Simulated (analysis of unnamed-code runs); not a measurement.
# Formation energy of Cd_Al in Al₂O₃

Cd on an Al site (Cd_Al) in Al₂O₃ (R3̄c), in a supercell of 80 atoms. The energies are PBEsol results of Quantum ESPRESSO. Formation energies are given with chemical potentials of the pure elements. For Al that is the Al-rich limit. Other conditions shift all charge states alike, by an amount that depends on the compounds of Cd too. The solid line is the lowest formation energy, dotted lines continue each charge state, and the slope is the charge.

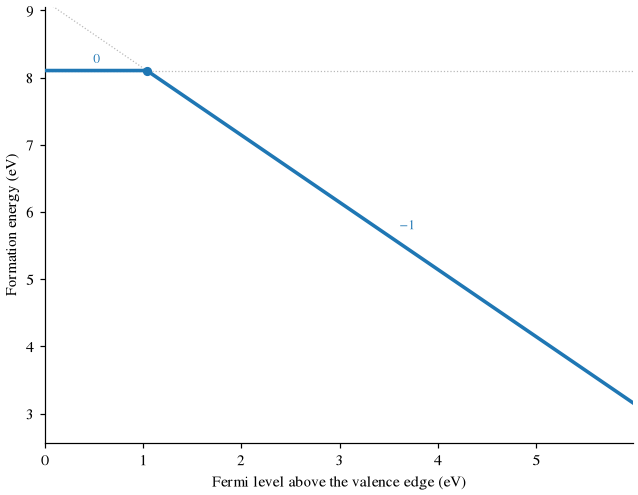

**Which charge state is the lowest with the Fermi level 1.2 eV above the valence edge, and what does the defect cost there?** −1, at 7.94 eV.

**Where is the level ε(0/−1)?** 1.04 eV above the valence edge, which is 4.95 eV below the conduction edge.

**Does it act as a donor or an acceptor when the Fermi level is in the middle of the gap?** As an acceptor: it is negatively charged.

Charge states from 0 to −1 were run. The corrections for finite cell size reach 0.08 eV. PBEsol gives a gap of 5.99 eV, probably less than the measured one, and it can misplace deep levels by an eV or more. The chemical potential of Cd is that of the pure element; where a compound with the host's elements holds it more firmly, the true limit is lower, which raises all these energies alike and leaves the levels alone.

Unless a measurement is named, the values are calculated.

Measured cost of this study's runs, whether or not they are used above (Quantum ESPRESSO's pw.x and pp.x, relaxation of atoms and post-processing, Al31CdO48, 80 atoms), all on 4 MPI ranks of Arm Neoverse V1, shared host:

| level | charge | cutoff | wall time |
| --- | --- | --- | --- |
| PBEsol | -1 | 367.4 eV | 11 min |
| PBEsol, spin-polarised | 0 | 367.4 eV | 17 min |
| PBEsol | -1 | 544.2 eV | 4.1 min |
| PBEsol, spin-polarised | 0 | 544.2 eV | 12 min |
